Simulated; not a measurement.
# C₃H₄O₂Si: single points with varied inputs

How do the results and run time of C₃H₄O₂Si respond when the settings are drawn wide?

Computed with an electronic-structure code, Gaussian basis. Level: the settings change from run to run.

## Step 1: The relaxed structure

An earlier PBE0-D4 in a triple-zeta def2 set relaxation fixed the geometry.

SMILES `C#C[SiH2]C(=O)O`, 10 atoms, charge 0, spin multiplicity 1.

Atoms are counted from 1 here; the program's logs count them from 0.

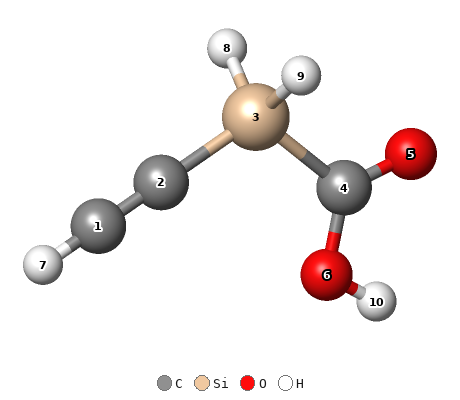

The geometry (carbon grey, silicon light orange, oxygen red, hydrogen white); atoms are numbered from 1 in the order of the file.

Geometry (Å):

```
atom     x (Å)     y (Å)     z (Å)
  C1   0.65515  -2.47033  -0.79458
  C2   0.21489  -1.56970  -0.12493
 Si3  -0.44735  -0.20972   0.87997
  C4  -0.16476   1.50953   0.07191
  O5  -0.54706   2.51266   0.61458
  O6   0.47085   1.51510  -1.10726
  H7   1.04565  -3.26500  -1.38854
  H8  -1.91098  -0.35309   1.04440
  H9   0.22677  -0.16320   2.19649
 H10   0.54015   2.44235  -1.38914
```

## Step 2: MP2/x2c-TZVPPall

Set apart from the defaults: correlated electrons set to outside_noble_gas, high accuracy.

in.yaml

```yaml
crystal:
  periodic: [false, false, false]
  atoms:
    - {symbol: C, position_ang: [0.655148, -2.470328, -0.794577]}
    - {symbol: C, position_ang: [0.214887, -1.569699, -0.124926]}
    - {symbol: Si, position_ang: [-0.447354, -0.209716, 0.879975]}
    - {symbol: C, position_ang: [-0.164758, 1.509530, 0.071906]}
    - {symbol: O, position_ang: [-0.547057, 2.512657, 0.614580]}
    - {symbol: O, position_ang: [0.470852, 1.515102, -1.107263]}
    - {symbol: H, position_ang: [1.045648, -3.264997, -1.388543]}
    - {symbol: H, position_ang: [-1.910984, -0.353094, 1.044400]}
    - {symbol: H, position_ang: [0.226770, -0.163203, 2.196491]}
    - {symbol: H, position_ang: [0.540147, 2.442347, -1.389143]}
basis:
  gaussian: {orbitals: x2c-TZVPPall}
hamiltonian: {xc: {name: HF}}
correlation: {method: mp2, electrons: outside_noble_gas}
accuracy: high
```

Launch:

```
> dft run in.yaml --threads 4 --pin off --events-out ev --progress --plain --max-ram 10444MiB
```

Log:

```text
Functional definition: HF
  name "HF"
  cite "Fock, Z. Phys. 61, 126 (1930) doi:10.1007/BF01340294"
  parent pbe
  exchange = exact_x
  correlation = 0
4315 factors; integrals over basis functions are off by at most 3.8e-8 eV
mean field evaluation 1: about -15108.2302 eV, gradient 4.8e1 eV
mean field evaluation 2: about -15108.5591 eV, gradient 4.8e1 eV
mean field evaluation 4: about -15113.6325 eV, gradient 5.6e0 eV
mean field evaluation 8: about -15113.7454 eV, gradient 6.2e-1 eV
mean field evaluation 16: about -15113.7477 eV, gradient 4.6e-6 eV
mean field -15113.74765620 eV, -555.4199818993 hartree, gradient 6.8e-8 eV, S^2 0.000000; 0 other end points of the search recorded, 0 dependent functions left out
10 core orbitals not correlated: weight in the atoms' cores, before any rotation towards them, 1.000 or more for the frozen orbitals, at most 0.000 for the correlated occupied ones
reference -15113.74765620 eV, -555.4199818993 hartree; 16, 16 occupied and 227, 227 virtual orbitals, 4315 factors
second order -28.17278350 eV of doubles, -0.00000000 eV of singles
Total energy: -15141.92043970 eV, -556.4553125967 hartree
Relativity: scalar
```

Run time: 16 s. Hardware: 4 threads of Oxide Virtual Turin-like, shared host; peak memory 1.7 GiB.

## Step 3: wB97X-V/def2-TZVPP

This run has density fitting with def2-universal-jkfit, the search for lower states set to off.

in.yaml, as its differences from that of step 2:

```diff
@@ -14,5 +14,4 @@
 basis:
-  gaussian: {orbitals: x2c-TZVPPall}
-hamiltonian: {xc: {name: HF}}
-correlation: {method: mp2, electrons: outside_noble_gas}
-accuracy: high
+  gaussian: {orbitals: def2-TZVPP, fitting: {mean_field: def2-universal-jkfit}}
+hamiltonian: {xc: {name: wB97X-V}}
+scf: {lower_state_search: off}
```

Same command.

Log, cut to the lines that bear on the results:

```text
Functional definition: wB97X-V
  name "wB97X-V"
  cite "Mardirossian & Head-Gordon, Phys. Chem. Chem. Phys. 16, 9904 (2014) doi:10.1039/C3CP54374A"
  cite "Becke, J. Chem. Phys. 107, 8554 (1997) doi:10.1063/1.475007"
  cite "Vydrov & Van Voorhis, J. Chem. Phys. 133, 244103 (2010) doi:10.1063/1.3521275"
[...]
      + integral(e_c_pw_opposite_spin*poly(b97_u_opposite, cos0, cos1)) + vv10(b, c)
[...]
579 factors; integrals over basis functions are off by at most 1.1e0 eV
579 factors; integrals over basis functions are off by at most 4.9e-6 eV
[...]
mean field -15145.87704115 eV, -556.6007150182 hartree, gradient 7.0e-6 eV, S^2 0.000000; 0 other end points of the search recorded, 0 dependent functions left out
reference -15145.87703904 eV, -556.6007149404 hartree; 26, 26 occupied and 227, 227 virtual orbitals, 579 factors
Total energy: -15145.87703904 eV, -556.6007149404 hartree
Checks for a lower state left out: stability, starts, cluster_reference, orbital_swaps, neighbouring_geometries, increment
```

Run time: 3.1 s. Hardware: 4 threads of Oxide Virtual Turin-like, shared host; peak memory 0.57 GiB.

## Step 4: PBE-QIDH/STO-3G

in.yaml, as its differences from that of step 3:

```diff
@@ -14,4 +14,4 @@
 basis:
-  gaussian: {orbitals: def2-TZVPP, fitting: {mean_field: def2-universal-jkfit}}
-hamiltonian: {xc: {name: wB97X-V}}
-scf: {lower_state_search: off}
+  gaussian: {orbitals: STO-3G}
+hamiltonian: {xc: {name: PBE-QIDH}}
+output: {forces: true}
```

The command is unchanged.

Log, cut to the lines that bear on the results:

```text
Functional definition: PBE-QIDH
  name "PBE-QIDH"
  cite "Brémond, Sancho-García, Pérez-Jiménez & Adamo, J. Chem. Phys. 141, 031101 (2014) doi:10.1063/1.4890314"
  cite "Perdew, Burke & Ernzerhof, Phys. Rev. Lett. 77, 3865 (1996) doi:10.1103/PhysRevLett.77.3865"
[...]
502 factors; integrals over basis functions are off by at most 4.0e-5 eV
[...]
mean field -14935.27766663 eV, -548.8613307539 hartree, gradient 8.3e-6 eV, S^2 0.000000; 0 other end points of the search recorded, 0 dependent functions left out
10 core orbitals not correlated: weight in the atoms' cores, before any rotation towards them, 1.000 or more for the frozen orbitals, at most 0.000 for the correlated occupied ones
reference -14935.27767373 eV, -548.8613310148 hartree; 16, 16 occupied and 12, 12 virtual orbitals, 502 factors
second order -11.01025991 eV of doubles, -0.00000000 eV of singles
[...]
Atom 0 at     0.655148    -2.470328    -0.794577 Å, force    -0.234441     0.496389     0.356352 eV/Å
Atom 1 at     0.214887    -1.569699    -0.124926 Å, force     0.010715    -0.117374    -0.002862 eV/Å
Atom 2 at    -0.447354    -0.209716     0.879975 Å, force    -0.338022     0.129172     0.606494 eV/Å
Atom 3 at    -0.164758     1.509530     0.071906 Å, force    -0.363787    -3.787412     1.300449 eV/Å
Atom 4 at    -0.547057     2.512657     0.614580 Å, force    -1.366983     4.152451     1.847245 eV/Å
Atom 5 at     0.470852     1.515102    -1.107263 Å, force     1.519920    -2.630019    -2.382131 eV/Å
Atom 6 at     1.045648    -3.264997    -1.388543 Å, force     0.169038    -0.347756    -0.257478 eV/Å
Atom 7 at    -1.910984    -0.353094     1.044400 Å, force     1.126477     0.000145    -0.062629 eV/Å
Atom 8 at     0.226770    -0.163203     2.196491 Å, force    -0.556686    -0.149329    -0.970000 eV/Å
Atom 9 at     0.540147     2.442347    -1.389143 Å, force     0.033768     2.253733    -0.435439 eV/Å
Dipole moment:     0.052999    -0.025982    -0.093847 e Å
```

It took 1.4 s on 4 threads of Oxide Virtual Turin-like, shared host.

Largest force 4.746 eV/Å, dipole 0.53 D.

## Step 5: r2SCAN0/def2-SVP

This run has D4 dispersion.

in.yaml, as its differences from that of step 4:

```diff
@@ -14,4 +14,3 @@
 basis:
-  gaussian: {orbitals: STO-3G}
-hamiltonian: {xc: {name: PBE-QIDH}}
-output: {forces: true}
+  gaussian: {orbitals: def2-SVP}
+hamiltonian: {xc: {name: r2SCAN0}, dispersion: d4}
```

The command is unchanged.

Log, cut to the lines that bear on the results:

```text
Functional definition: r2SCAN0
  name "r2SCAN0"
  cite "Bursch, Neugebauer, Ehlert & Grimme, J. Chem. Phys. 156, 134105 (2022) doi:10.1063/5.0086040"
  cite "Furness, Kaplan, Ning, Perdew & Sun, J. Phys. Chem. Lett. 11, 8208 (2020) doi:10.1021/acs.jpclett.0c02405"
  cite "Furness, Kaplan, Ning, Perdew & Sun, J. Phys. Chem. Lett. 11, 9248 (2020) doi:10.1021/acs.jpclett.0c03077"
  parent r2scan
[...]
1188 factors; their error is unknown
[...]
mean field -15132.22202314 eV, -556.0989023619 hartree, gradient 2.6e-5 eV, S^2 0.000000; 0 other end points of the search recorded, 0 dependent functions left out
reference -15132.22203079 eV, -556.0989026432 hartree; 26, 26 occupied and 82, 82 virtual orbitals, 1188 factors
Total energy: -15132.28604433 eV, -556.1012550973 hartree
```

Wall time 1.6 s (4 threads of Oxide Virtual Turin-like, shared host).

## Step 6: B2GP-PLYP/cc-pVDZ

Set apart from the defaults: charge -1, multiplicity 2, the search for lower states set to off.

in.yaml, as its differences from that of step 5:

```diff
@@ -14,3 +14,7 @@
 basis:
-  gaussian: {orbitals: def2-SVP}
-hamiltonian: {xc: {name: r2SCAN0}, dispersion: d4}
+  gaussian: {orbitals: cc-pVDZ}
+total_charge: -1
+magnetization: {spin_polarized: true, initial_magnetization: 1}
+hamiltonian: {xc: {name: B2GP-PLYP}}
+scf: {lower_state_search: off}
+output: {forces: true}
```

The command is unchanged.

Log, cut to the lines that bear on the results:

```text
Functional definition: B2GP-PLYP
  name "B2GP-PLYP"
  cite "Karton, Tarnopolsky, Lamère, Schatz & Martin, J. Phys. Chem. A 112, 12868 (2008) doi:10.1021/jp801805p"
  cite "Becke, Phys. Rev. A 38, 3098 (1988) doi:10.1103/PhysRevA.38.3098"
  cite "Lee, Yang & Parr, Phys. Rev. B 37, 785 (1988) doi:10.1103/PhysRevB.37.785"
[...]
1010 factors; integrals over basis functions are off by at most 1.2e-3 eV
[...]
mean field -15121.76229094 eV, -555.7145142936 hartree, gradient 6.9e-6 eV, S^2 0.758240; 0 other end points of the search recorded, 0 dependent functions left out
10 core orbitals not correlated: weight in the atoms' cores, before any rotation towards them, 1.000 or more for the frozen orbitals, at most 0.000 for the correlated occupied ones
reference -15121.76241808 eV, -555.7145189657 hartree; 17, 16 occupied and 81, 82 virtual orbitals, 1010 factors
[...]
Atom 1 at     0.214887    -1.569699    -0.124926 Å, force    -1.233300     2.825482     1.826504 eV/Å
Atom 2 at    -0.447354    -0.209716     0.879975 Å, force     0.906454     1.433857    -1.920170 eV/Å
Atom 3 at    -0.164758     1.509530     0.071906 Å, force     0.007653    -4.274905     0.692754 eV/Å
Atom 4 at    -0.547057     2.512657     0.614580 Å, force    -1.001719     3.265233     1.316828 eV/Å
Atom 5 at     0.470852     1.515102    -1.107263 Å, force     1.194051     0.228882    -2.250890 eV/Å
Atom 6 at     1.045648    -3.264997    -1.388543 Å, force     0.064082    -0.091026    -0.103663 eV/Å
Atom 7 at    -1.910984    -0.353094     1.044400 Å, force    -0.844175    -0.279841     0.956932 eV/Å
Atom 8 at     0.226770    -0.163203     2.196491 Å, force    -0.299404    -0.231812     1.250475 eV/Å
Atom 9 at     0.540147     2.442347    -1.389143 Å, force    -0.147176     0.090149     0.257590 eV/Å
Dipole moment:     0.209776     0.036818    -0.395014 e Å
Checks for a lower state left out: starts, cluster_reference, orbital_swaps, neighbouring_geometries, increment
```

It took 9 s on 4 threads of Oxide Virtual Turin-like, shared host; peak memory 0.4 GiB.

Largest force 4.331 eV/Å, ⟨S²⟩ 0.758.

## Step 7: BLYP/def2-TZVPP

Options: density fitting with def2-universal-jkfit.

in.yaml, as its differences from that of step 6:

```diff
@@ -14,7 +14,3 @@
 basis:
-  gaussian: {orbitals: cc-pVDZ}
-total_charge: -1
-magnetization: {spin_polarized: true, initial_magnetization: 1}
-hamiltonian: {xc: {name: B2GP-PLYP}}
-scf: {lower_state_search: off}
-output: {forces: true}
+  gaussian: {orbitals: def2-TZVPP, fitting: {mean_field: def2-universal-jkfit}}
+hamiltonian: {xc: {name: BLYP}}
```

Launched as before.

Log:

```text
Functional definition: BLYP
  name "BLYP"
  cite "Becke, Phys. Rev. A 38, 3098 (1988) doi:10.1103/PhysRevA.38.3098"
  cite "Lee, Yang & Parr, Phys. Rev. B 37, 785 (1988) doi:10.1103/PhysRevB.37.785"
  parameter beta = 0.0042
  parameter a = 0.04918
  parameter b = 0.132
  parameter c = 0.2533
  parameter d = 0.349
  exchange = b88_x(beta = beta)
  correlation = lyp_c(a = a, b = b, c = c, d = d)
579 factors; integrals over basis functions are off by at most 1.1e0 eV
mean field evaluation 1: about -15133.9887 eV, gradient 8.4e1 eV
mean field evaluation 2: about -15097.7896 eV, gradient 1.5e2 eV
mean field evaluation 4: about -15147.1898 eV, gradient 2.1e1 eV
mean field evaluation 8: about -15147.9363 eV, gradient 3.3e-1 eV
mean field evaluation 16: about -15147.9383 eV, gradient 1.6e-4 eV
mean field -15147.93827850 eV, -556.6764640934 hartree, gradient 3.2e-5 eV, S^2 0.000000; 0 other end points of the search recorded, 0 dependent functions left out
reference -15147.93865418 eV, -556.6764778996 hartree; 26, 26 occupied and 227, 227 virtual orbitals, 579 factors
Total energy: -15147.93865418 eV, -556.6764778996 hartree
```

Run time: 1.8 s. Hardware: 4 threads of Oxide Virtual Turin-like, shared host; peak memory 0.32 GiB.

## Step 8: r2SCAN0/def2-mTZVP

This run has density fitting with cc-pVTZ-jkfit, the search for lower states set to light.

in.yaml, as its differences from that of step 7:

```diff
@@ -14,3 +14,5 @@
 basis:
-  gaussian: {orbitals: def2-TZVPP, fitting: {mean_field: def2-universal-jkfit}}
-hamiltonian: {xc: {name: BLYP}}
+  gaussian: {orbitals: def2-mTZVP, fitting: {mean_field: cc-pVTZ-jkfit}}
+hamiltonian: {xc: {name: r2SCAN0}}
+scf: {lower_state_search: light}
+output: {forces: true}
```

Same command.

Log, cut to the lines that bear on the results:

```text
Functional definition: r2SCAN0
  name "r2SCAN0"
  cite "Bursch, Neugebauer, Ehlert & Grimme, J. Chem. Phys. 156, 134105 (2022) doi:10.1063/5.0086040"
  cite "Furness, Kaplan, Ning, Perdew & Sun, J. Phys. Chem. Lett. 11, 8208 (2020) doi:10.1021/acs.jpclett.0c02405"
  cite "Furness, Kaplan, Ning, Perdew & Sun, J. Phys. Chem. Lett. 11, 9248 (2020) doi:10.1021/acs.jpclett.0c03077"
  parent r2scan
[...]
636 factors; integrals over basis functions are off by at most 1.7e-1 eV
[...]
mean field -15142.79742130 eV, -556.4875410762 hartree, gradient 2.7e-5 eV, S^2 0.000000; 0 other end points of the search recorded, 0 dependent functions left out
[...]
reference -15142.79743085 eV, -556.4875414269 hartree; 26, 26 occupied and 113, 113 virtual orbitals, 636 factors
Total energy: -15142.79743085 eV, -556.4875414269 hartree
Atom 0 at     0.655148    -2.470328    -0.794577 Å, force    -0.077070     0.164505     0.117985 eV/Å
Atom 1 at     0.214887    -1.569699    -0.124926 Å, force     0.143654    -0.292721    -0.219692 eV/Å
Atom 2 at    -0.447354    -0.209716     0.879975 Å, force    -0.048217     0.011531     0.087212 eV/Å
Atom 3 at    -0.164758     1.509530     0.071906 Å, force    -0.007823     0.003411     0.013279 eV/Å
Atom 4 at    -0.547057     2.512657     0.614580 Å, force     0.035592    -0.042286    -0.058526 eV/Å
Atom 5 at     0.470852     1.515102    -1.107263 Å, force    -0.020839     0.116861     0.019544 eV/Å
Atom 6 at     1.045648    -3.264997    -1.388543 Å, force    -0.060625     0.120721     0.091970 eV/Å
Atom 7 at    -1.910984    -0.353094     1.044400 Å, force     0.094673     0.013528    -0.005786 eV/Å
Atom 8 at     0.226770    -0.163203     2.196491 Å, force    -0.048041     0.000882    -0.082946 eV/Å
Atom 9 at     0.540147     2.442347    -1.389143 Å, force    -0.011303    -0.096431     0.036958 eV/Å
Dipole moment:     0.181508    -0.297917    -0.287417 e Å
```

Wall time 2.4 s (4 threads of Oxide Virtual Turin-like, shared host); peak memory 0.25 GiB.

Largest force 0.393 eV/Å, dipole 2.17 D.

## Step 9: wB97M-V/ANO-RCC-VTZP

Options: coordinates scaled by 0.92.

in.yaml

```yaml
crystal:
  periodic: [false, false, false]
  atoms:
    - {symbol: C, position_ang: [0.602737, -2.272701, -0.731011]}
    - {symbol: C, position_ang: [0.197696, -1.444123, -0.114932]}
    - {symbol: Si, position_ang: [-0.411565, -0.192939, 0.809577]}
    - {symbol: C, position_ang: [-0.151577, 1.388767, 0.066153]}
    - {symbol: O, position_ang: [-0.503292, 2.311644, 0.565414]}
    - {symbol: O, position_ang: [0.433184, 1.393894, -1.018682]}
    - {symbol: H, position_ang: [0.961996, -3.003797, -1.277460]}
    - {symbol: H, position_ang: [-1.758106, -0.324846, 0.960848]}
    - {symbol: H, position_ang: [0.208628, -0.150147, 2.020772]}
    - {symbol: H, position_ang: [0.496935, 2.246959, -1.278012]}
basis:
  gaussian: {orbitals: ANO-RCC-VTZP}
hamiltonian: {xc: {name: wB97M-V}}
output: {forces: true}
```

Same command.

Log, cut to the lines that bear on the results:

```text
Functional definition: wB97M-V
  name "wB97M-V"
  cite "Mardirossian & Head-Gordon, J. Chem. Phys. 144, 214110 (2016) doi:10.1063/1.4952647"
  cite "Becke, J. Chem. Phys. 107, 8554 (1997) doi:10.1063/1.475007"
  cite "Vydrov & Van Voorhis, J. Chem. Phys. 133, 244103 (2010) doi:10.1063/1.3521275"
  # Of w^i u^j: cxij and so on, Table III.
[...]
  gx(w, u) = 1 - cx + cx01*u + cx10*w
  gss(w, u) = css00 + css04*u^4 + css10*w + css20*w^2 + css43*w^4*u^3
  gos(w, u) = cos00 + cos10*w + (cos20 + cos21*u)*w^2 + (cos60 + cos61*u)*w^6
[...]
      + integral(e_c_pw_mod_opposite_spin*gos(b97_w_opposite, b97_u_opposite)) + vv10(b, c)
1618 factors; their error is unknown
427 factors; integrals over basis functions are off by at most 6.1e-6 eV
[...]
Relativity: scalar
Atom 0 at     0.602737    -2.272701    -0.731011 Å, force     3.248123    -6.642718    -4.939851 eV/Å
Atom 1 at     0.197696    -1.444123    -0.114932 Å, force    -2.892022     5.790489     4.421381 eV/Å
Atom 2 at    -0.411565    -0.192939     0.809577 Å, force    -0.924805     0.330861     1.662644 eV/Å
Atom 3 at    -0.151577     1.388767     0.066153 Å, force     1.119459    -7.456125    -0.841500 eV/Å
Atom 4 at    -0.503292     2.311644     0.565414 Å, force    -4.301006    10.861536     6.176070 eV/Å
Atom 5 at     0.433184     1.393894    -1.018682 Å, force     3.241104    -4.402962    -5.279265 eV/Å
Atom 6 at     0.961996    -3.003797    -1.277460 Å, force     1.486169    -3.024717    -2.261844 eV/Å
Atom 7 at    -1.758106    -0.324846     0.960848 Å, force    -2.761350    -0.250806     0.382072 eV/Å
Atom 8 at     0.208628    -0.150147     2.020772 Å, force     1.209646     0.102060     2.521921 eV/Å
Atom 9 at     0.496935     2.246959    -1.278012 Å, force     0.574684     4.692381    -1.841627 eV/Å
Dipole moment:     0.206523    -0.276956    -0.337315 e Å
```

Wall time 18 s (4 threads of Oxide Virtual Turin-like, shared host); peak memory 1.2 GiB.

Largest force 13.214 eV/Å, dipole 2.32 D.

## Step 10: All runs side by side

```
               level  charge  multiplicity  geometry  functions  energy (eV)   time
    MP2/x2c-TZVPPall       0             1   relaxed        253   -15141.920   16 s
  wB97X-V/def2-TZVPP       0             1   relaxed        253   -15145.877  3.1 s
     PBE-QIDH/STO-3G       0             1   relaxed         38   -14938.948  1.4 s
    r2SCAN0/def2-SVP       0             1   relaxed        108   -15132.286  1.6 s
   B2GP-PLYP/cc-pVDZ      -1             2   relaxed        108   -15131.513    9 s
     BLYP/def2-TZVPP       0             1   relaxed        253   -15147.939  1.8 s
  r2SCAN0/def2-mTZVP       0             1   relaxed        139   -15142.797  2.4 s
wB97M-V/ANO-RCC-VTZP       0             1    scaled        240   -15164.678   18 s
```

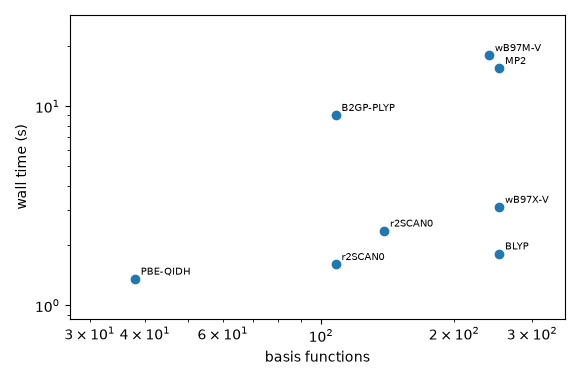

Wall time against the number of basis functions (shared host).

## Step 11: What came out

| quantity | value |
| --- | --- |
| runs | 8 |
| quickest | PBE-QIDH/STO-3G, 1.4 s |
| slowest | wB97M-V/ANO-RCC-VTZP, 18 s |
| spread of total energies, same state and geometry | 209.0 eV |
| dipole, same state and geometry | 0.53 to 2.17 D |

**Reading.** wB97M-V/ANO-RCC-VTZP took 13 times as long as PBE-QIDH/STO-3G. The jobs differ in tasks and options as well as level. Total energies at one charge and spin differ by 209 eV between levels, so only differences within one level mean anything. Some of these runs are scalar-relativistic and others not, which shifts the totals of all-electron atoms past neon by eV; core potentials, where a basis has them, take the core out of the total altogether. At the PBE0-D4/def2-TZVP geometry and in the same state, runs without warnings or point charges leave forces up to 4.75 eV/Å (PBE-QIDH/STO-3G), against 13.2 eV/Å where the atoms were moved.
